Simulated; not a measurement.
# Band structure of TaS₂

Two layers of TaS₂, a = 3.260 Å in the plane. The bands below were calculated with the PBEsol functional and spin–orbit coupling (a plane-wave cutoff of 420 eV and 10 × 10 × 1 k-points). Zero is the Fermi level.

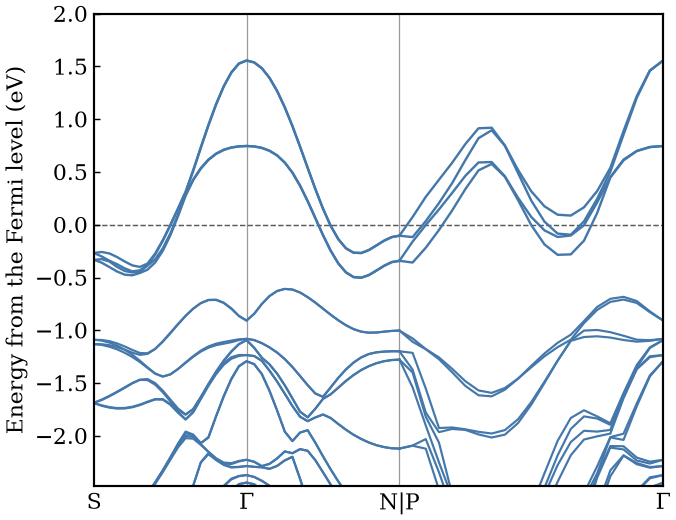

There is no gap: four bands pass through the Fermi level on the path. The lowest of them runs from −0.50 eV between N and Γ (about 25 % of the way from N) to 0.75 eV at Γ. Another, higher up, runs from −0.44 eV between S and Γ (about 25 % of the way from S) to 1.56 eV at Γ.

Cost of the run (SCF and bands, PBEsol, spin-orbit, TaS2, 6 atoms, k-mesh 10×10×1, cutoff 420 eV): 10 min of wall time on 2 threads of Arm Neoverse N1, shared host.
